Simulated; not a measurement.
# Geometry relaxation, with input and output: AlIn2N3 (part 1 of 2)

The run: geometry relaxation of AlIn2N3 (Cmc2₁, 12 atoms in the cell). Method and program: DFT PBEsol, scalar-relativistic, plane waves, PAW, no spin polarisation.

The structure derives from a Materials Project entry. It belongs to a series of runs on one base structure; here: cell and atoms relaxed tightly for response.

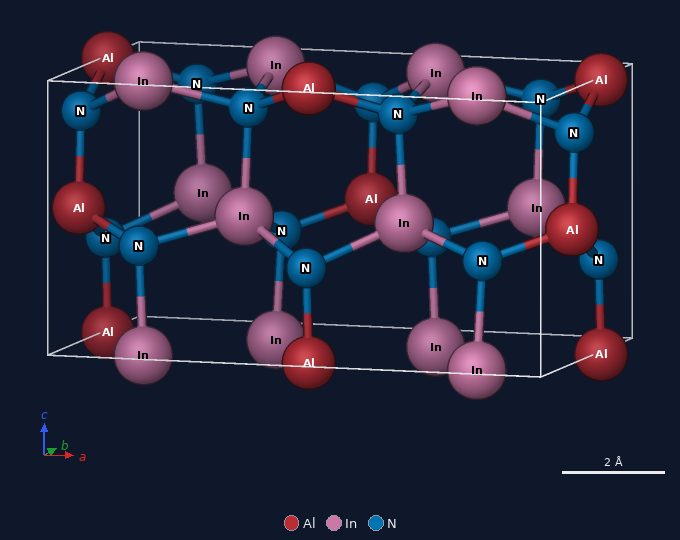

Figure 1. The starting structure (ball-and-stick view of the cell 2 times as large as that of the calculation, set on its symmetry axes, seen slightly off an axis). Near neighbours in the crystal (not all of them lie inside the picture): Al has 4 N at 1.89 to 1.91 Å; In has 4 N at 2.15 to 2.17 Å; N has 1 Al at 1.89 Å and 3 In at 2.15 to 2.17 Å; N has 2 Al at 1.90 to 1.91 Å and 2 In at 2.16 Å.

## The input
```yaml
crystal:
  lattice:
    - [5.0935041039, -2.9313072981, 0.0]
    - [5.0935041039, 2.9313072981, 0.0]
    - [0.0, 0.0, 5.445016342]
  atoms:
    - { symbol: Al, position: [0.340711023, 0.659288977, 0.9892706515] }
    - { symbol: Al, position: [0.659288977, 0.340711023, 0.4892706515] }
    - { symbol: In, position: [0.9884507754, 0.3355278295, 0.9872690533] }
    - { symbol: In, position: [0.6644721705, 0.0115492246, 0.9872690533] }
    - { symbol: In, position: [0.0115492246, 0.6644721705, 0.4872690533] }
    - { symbol: In, position: [0.3355278295, 0.9884507754, 0.4872690533] }
    - { symbol: "N", position: [0.9705347949, 0.3327672728, 0.3848498717] }
    - { symbol: "N", position: [0.6672327272, 0.0294652051, 0.3848498717] }
    - { symbol: "N", position: [0.0294652051, 0.6672327272, 0.8848498717] }
    - { symbol: "N", position: [0.3327672728, 0.9705347949, 0.8848498717] }
    - { symbol: "N", position: [0.3671604709, 0.6328395291, 0.3384914985] }
    - { symbol: "N", position: [0.6328395291, 0.3671604709, 0.8384914985] }
basis:
  ecutwfc: 420
kpoints:
  mp_grid: { grid: [6, 6, 6] }
hamiltonian:
  xc: pbesol
scf:
  occupations: { method: fixed }
output:
  forces: true
  stress: true
  eigenvalues: true
relax:
  adjacent_minimum: "off"
  f_tol: 0.001
  max_steps: 60
  cell: { stress_tol: 0.01 }
```

Run on 4 threads of Intel Xeon @ 2.50GHz (Skylake/Cascade Lake), 189 GiB of memory available, shared host.

Run as:
```bash
dft run input.yaml --threads 4 --pin off --max-ram 12288MiB --backend cpu --events-out ev --progress --plain --runs-dir out
```

## Output
```
Engine: dft, x86_64-unknown-linux-gnu
Pseudopotentials: kind: paw
Pseudopotential: Al, paw, valence charge 3, recommended cutoff 420 eV (normal), Al.paw
Pseudopotential: In, paw, valence charge 13, recommended cutoff 420 eV (normal), In.paw
Pseudopotential: N, paw, valence charge 5, recommended cutoff 420 eV (normal), N.paw
Functional definition: PBEsol
  exchange = pbesol_x
  correlation = pbesol_c
Crystal: 12 atoms, lattice volume = 162.595 Å³
Basis set: ecut = 420 eV, 3199 PW (Γ), exchange–correlation on 80×80×80 points (8 copies of the dense FFT grid, shifted against one another)
Bands: 56, of which v1, the nominal top of the filled ones, is band 44 counted from 1 (43 counted from 0)
Symmetry: 4 space group operations
Space group: Cmc21 (ITA 36), of the structure as read, at distance tolerance 5.5e-5 Å
k-points: 52 of 216 (time reversal used)
Non-local potential: Al, projectors of the file, l = 0: 2, l = 1: 2, l = 2: 1
Non-local potential: In, projectors of the file, l = 0: 2, l = 1: 2, l = 2: 2, l = 3: 2
Non-local potential: N, projectors of the file, l = 0: 2, l = 1: 2, l = 2: 1
PAW form: soft (Blöchl's): semilocal exchange-correlation on the pseudo side does not see the compensation charge
PAW frozen core: Al, regenerated for the run's functional, and the local potential with it (the file was generated under x = pbe(κ = 0.804, μ = 0.2195149727645171), c = pbe(β = 0.06672455060314922))
PAW frozen core: In, regenerated for the run's functional, and the local potential with it (the file was generated under x = pbe(κ = 0.804, μ = 0.2195149727645171), c = pbe(β = 0.06672455060314922))
PAW frozen core: N, regenerated for the run's functional, and the local potential with it (the file was generated under x = pbe(κ = 0.804, μ = 0.2195149727645171), c = pbe(β = 0.06672455060314922))
PAW one-centre angular grid: Al, 110 points (default); XC on 64 Gauss nodes
PAW one-centre angular grid: In, 590 points (default); XC on 64 Gauss nodes
PAW one-centre angular grid: N, 110 points (default); XC on 64 Gauss nodes
Initial density: superposition of atomic densities (neutral atoms: chi_scale 0, normalization atom), corrected by the library's trained network
Initial wavefunctions: pseudopotential atomic-orbital guess
Functional: x = pbesol(κ = 0.804, μ = 0.12345679012345678), c = pbesol(β = 0.046)
SCF iter   1: F=—  HF=-25427.386753 eV  |F-HF|=—  |Δ(HF+E_count)|=         —  Δρ=1.33e-2  dr2=3.16e-1  ethr=1.77e-3  ⟨swp⟩=5.1  Hψ=9497  notcnv=0  defer=501
preconditioner: auto → Resta (q_TF=auto, 2.463 Å⁻¹)  ε∞=4.5  [insulator: Δε(μ)=0.839 eV  Ē_g=14.609 eV  n_scr=40 (ndim 8)  ℏωp=27.3 eV  f_vac=0.000  ε∞_Penn≈4.5]
SCF iter   2: F=—  HF=-25427.304054 eV  |F-HF|=—  |Δ(HF+E_count)|=   8.27e-2  Δρ=2.44e-3  dr2=6.89e-3  ethr=3.59e-4  ⟨swp⟩=2.0  Hψ=4181  notcnv=0  defer=518
SCF iter   3: F=—  HF=-25427.302458 eV  |F-HF|=—  |Δ(HF+E_count)|=   1.60e-3  Δρ=1.05e-3  dr2=1.74e-3  ethr=7.83e-6  ⟨swp⟩=2.1  Hψ=4678  notcnv=0  defer=519
SCF iter   4: F=—  HF=-25427.302172 eV  |F-HF|=—  |Δ(HF+E_count)|=   2.85e-4  Δρ=3.37e-4  dr2=2.05e-4  ethr=1.98e-6  ⟨swp⟩=2.4  Hψ=5022  notcnv=0  defer=517
SCF iter   5: F=—  HF=-25427.302174 eV  |F-HF|=—  |Δ(HF+E_count)|=   1.57e-6  Δρ=1.95e-4  dr2=6.89e-5  ethr=2.33e-7  ⟨swp⟩=2.0  Hψ=3706  notcnv=0  defer=366
SCF iter   6: F=—  HF=-25427.302173 eV  |F-HF|=—  |Δ(HF+E_count)|=   7.09e-7  Δρ=4.48e-5  dr2=2.86e-6  ethr=7.84e-8  ⟨swp⟩=2.0  Hψ=3538  notcnv=0  defer=292
SCF iter   7: F=-25427.302175 eV  HF=-25427.302175 eV  |F-HF|=4.97e-8  |Δ(HF+E_count)|=   1.68e-6  Δρ=5.88e-6  dr2=5.47e-8  ethr=1.14e-10  ⟨swp⟩=12.8  Hψ=17405  notcnv=0
SCF 1 converged in 7 iterations: F = -25427.302175 eV  dr2 = 5.47e-8
  greatest PAW one-centre occupation: 0.984 electrons in one spin orbital (limit 2), on the In atom at site 2 (counted from 0), in its partial waves of l = 2
relax step   1: F+E_penalty+E_count = -25427.30217477 eV  Δ(F+E_penalty+E_count) = +0.000e0 eV  max|allowed force component| = 1.032e-3 eV/Å  Δτ_max = 0.0000 Å  P = -0.006 GPa  Ω = 162.595 Å³  (7 SCF iters, dr2 threshold 1.00e-7 eV, accepted)
Crystal: 12 atoms, lattice volume = 162.590 Å³
Initial density: handed on by an earlier stage of this run
Initial wavefunctions: those handed on with the density
iter 1 solved again at ethr=3.37e-10 eV; its pass at ethr=3.10e-3 eV (dr2=2.97e-7 eV) is discarded
SCF iter   1: F=—  HF=-25427.302174 eV  |F-HF|=—  |Δ(HF+E_count)|=         —  Δρ=1.53e-5  dr2=3.26e-7  ethr=3.37e-10  ⟨swp⟩=2.0  Hψ=10504  notcnv=0
preconditioner: auto → Resta (q_TF=auto, 2.463 Å⁻¹)  ε∞=4.5  [insulator: Δε(μ)=0.954 eV  Ē_g=14.634 eV  n_scr=40 (ndim 8)  ℏωp=27.3 eV  f_vac=0.000  ε∞_Penn≈4.5]
SCF iter   2: F=—  HF=-25427.302189 eV  |F-HF|=—  |Δ(HF+E_count)|=   1.48e-5  Δρ=6.81e-6  dr2=6.43e-8  ethr=3.37e-10  ⟨swp⟩=2.0  Hψ=4936  notcnv=0
SCF iter   3: F=—  HF=-25427.302189 eV  |F-HF|=—  |Δ(HF+E_count)|=   6.93e-9  Δρ=2.86e-6  dr2=1.44e-8  ethr=7.30e-11  ⟨swp⟩=2.5  Hψ=3845  notcnv=0
SCF iter   4: F=—  HF=-25427.302189 eV  |F-HF|=—  |Δ(HF+E_count)|=   3.46e-9  Δρ=8.86e-7  dr2=1.55e-9  ethr=1.63e-11  ⟨swp⟩=2.0  Hψ=3631  notcnv=0
SCF iter   5: F=-25427.302189 eV  HF=-25427.302189 eV  |F-HF|=1.82e-10  |Δ(HF+E_count)|=  2.91e-10  Δρ=4.74e-7  dr2=3.91e-10  ethr=1.00e-12  ⟨swp⟩=7.2  Hψ=12054  notcnv=0
SCF 2 converged in 5 iterations: F = -25427.302189 eV  dr2 = 3.91e-10
relax step   2: F+E_penalty+E_count = -25427.30218870 eV  Δ(F+E_penalty+E_count) = -1.393e-5 eV  max|allowed force component| = 8.745e-4 eV/Å  Δτ_max = 0.0001 Å  P = +0.000 GPa  Ω = 162.590 Å³  energy of the carried Pulay correction = +1.333e-5 eV  (5 SCF iters, dr2 threshold 5.53e-10 eV, accepted)
Initial wavefunctions: pseudopotential atomic-orbital guess (no wavefunctions were taken with the density)
iter 1 solved again at ethr=4.71e-8 eV; its pass at ethr=3.10e-3 eV (dr2=4.14e-5 eV) is discarded
SCF iter   1: F=—  HF=-25427.302150 eV  |F-HF|=—  |Δ(HF+E_count)|=         —  Δρ=2.74e-6  dr2=5.83e-9  ethr=4.71e-8  ⟨swp⟩=3.2  Hψ=17433  notcnv=0  defer=519
eigensolver tolerance schedule: the retry pair's looser diagonalisation over-reported the residual by 7105.91 of it (diagonalisation noise at 0.12 of the residual, at the tolerance the schedule requests for it); recorded, not acted on — ethr = c·dr2/N_el stays at c = 1.0e-1
preconditioner: auto → Resta (q_TF=auto, 2.463 Å⁻¹)  ε∞=4.5  [insulator: Δε(μ)=0.954 eV  Ē_g=14.643 eV  n_scr=40 (ndim 8)  ℏωp=27.3 eV  f_vac=0.000  ε∞_Penn≈4.5]
SCF iter   2: F=—  HF=-25427.302171 eV  |F-HF|=—  |Δ(HF+E_count)|=   2.03e-5  Δρ=1.38e-6  dr2=1.93e-9  ethr=6.63e-12  ⟨swp⟩=3.0  Hψ=6655  notcnv=0  defer=499
SCF iter   3: F=—  HF=-25427.302171 eV  |F-HF|=—  |Δ(HF+E_count)|=  1.78e-10  Δρ=8.04e-7  dr2=5.13e-10  ethr=2.19e-12  ⟨swp⟩=2.0  Hψ=3309  notcnv=0  defer=499
SCF iter   4: F=—  HF=-25427.302171 eV  |F-HF|=—  |Δ(HF+E_count)|=  4.73e-11  Δρ=4.88e-7  dr2=1.91e-10  ethr=1.00e-12  ⟨swp⟩=1.0  Hψ=2648  notcnv=0  defer=499
SCF iter   5: F=—  HF=-25427.302171 eV  |F-HF|=—  |Δ(HF+E_count)|=  2.91e-11  Δρ=2.01e-7  dr2=4.12e-11  ethr=1.00e-12  ⟨swp⟩=1.0  Hψ=2648  notcnv=0  defer=499
SCF iter   6: F=-25427.302171 eV  HF=-25427.302171 eV  |F-HF|=7.28e-12  |Δ(HF+E_count)|=  1.46e-11  Δρ=2.64e-8  dr2=6.07e-13  ethr=1.00e-12  ⟨swp⟩=13.7  Hψ=17814  notcnv=0
SCF 3 converged in 6 iterations: F = -25427.302171 eV  dr2 = 6.07e-13
  greatest PAW one-centre occupation: 0.984 electrons in one spin orbital (limit 2), on the In atom at site 5 (counted from 0), in its partial waves of l = 2
relax step   3: F+E_penalty+E_count = -25427.30217051 eV  Δ(F+E_penalty+E_count) = +1.819e-5 eV  max|allowed force component| = 8.835e-4 eV/Å  Δτ_max = 0.0000 Å  P = -0.000 GPa  Ω = 162.590 Å³  stress off target by 2.10e-3 GPa  SCF on the basis re-selected at this cell (its energy is not comparable with the rows above)  (6 SCF iters)
```

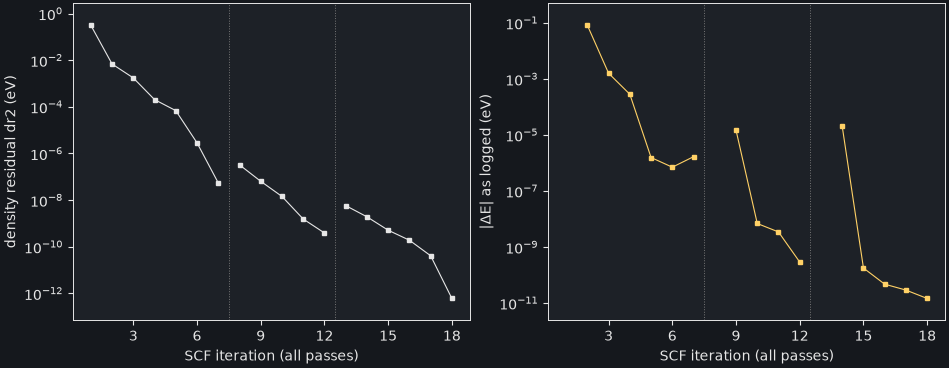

Figure 2. Convergence of the self-consistent field: density residual dr2 and size of the energy change against the SCF iteration. The dotted lines part the SCF passes of the relaxation: geometry steps, rejected trials and re-solves on a re-selected basis. The passes take 7, 5 and 6 iterations.

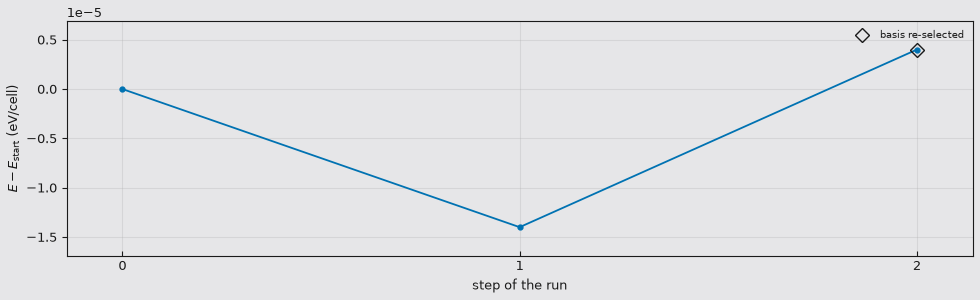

Figure 3. Progress of the relaxation, step by step (the first geometry is step 0 here and step 1 in the log). No atom moves by more than 0.005 Å. The lattice vectors keep their values. The space group stays Cmc2_1 (No. 36). After 1 geometry step the energy has fallen by next to nothing (0.0 meV per cell of the calculation). The largest force component goes from 0.001 to 0.00088 eV/Å. Pressure: −0.01 GPa at the start and 0.00 GPa at the end. A last SCF at the same geometry on a re-selected plane-wave basis shifts the energy by +0.0 meV per cell of the calculation.

```
basis re-selected at this cell: Δ(F+E_penalty+E_count) = +1.819e-5 eV, ΔP = -0.000 GPa vs the last step (what re-selecting the basis moved, of the pressure what is left beyond the Pulay correction that the steps carried, after the strain that the cell walked since its last selection, with what the two solves' SCF thresholds leave and, on support functions, any second-order correction that the steps lacked; it is no measure of the basis error at this ecutwfc). This SCF's stress stands 2.10e-3 GPa from its target on what of the cell is left free (relax.cell.stress_tol is 1.00e-2 GPa) and its largest allowed force component is 8.84e-4 eV/Å (relax.f_tol is 1.00e-3 eV/Å): within both
SCF converged after 6 iterations
Free energy (F): -25427.302171 eV
Harris-Foulkes:  -25427.302171 eV  (|F-HF|=7.28e-12)
Internal energy: -25427.302171 eV  (E = F + TS)
E sigma→0 (E₀):  -25427.302171 eV
Fermi energy:    8.881559 eV
```

Run time: the PBEsol cell relaxation behind this (12 atoms in its input) took 83 s on 4 threads of Intel Xeon at 2.5 GHz (Skylake/Cascade Lake). The machine was shared, so the time is rough. The program was a development build.
